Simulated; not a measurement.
# Which axis? Three views of PdTe₂

Merenskyite (PdTe₂) in the trigonal space group P3̄m1, a = 4.101 Å and c = 5.215 Å. The picture shows the structure after relaxing cell and atoms with PBE.

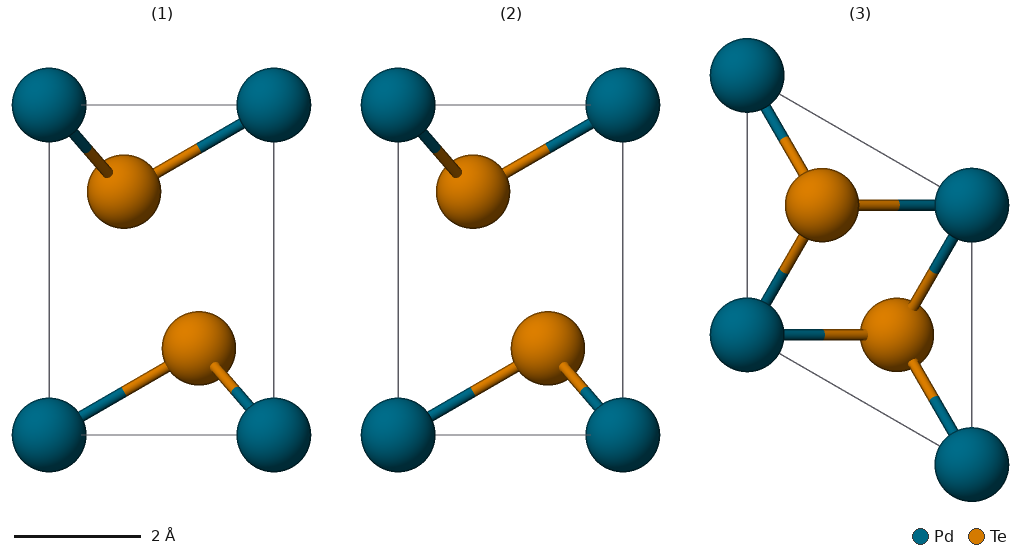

## Exercises

1. Which panel looks down c?

## Answers

1. Panel (3). Down c the outline of a hexagonal cell is a rhombus with angles of 60° and 120°, 4.10 Å on a side. The other two show rectangles of 3.55 by 5.22 Å, since a and b make an angle of 120° and so one of them is seen foreshortened.

Atoms that lie behind one another merge in such a view: the 10 balls drawn show at 6 places down a, 6 places down b and 6 places down c.

Cost of the run (cell relaxation, PBE, Te2Pd, 3 atoms, k-mesh 15×15×10, cutoff 420 eV): 33 s of wall time on 4 threads of Arm Neoverse V2, shared host.
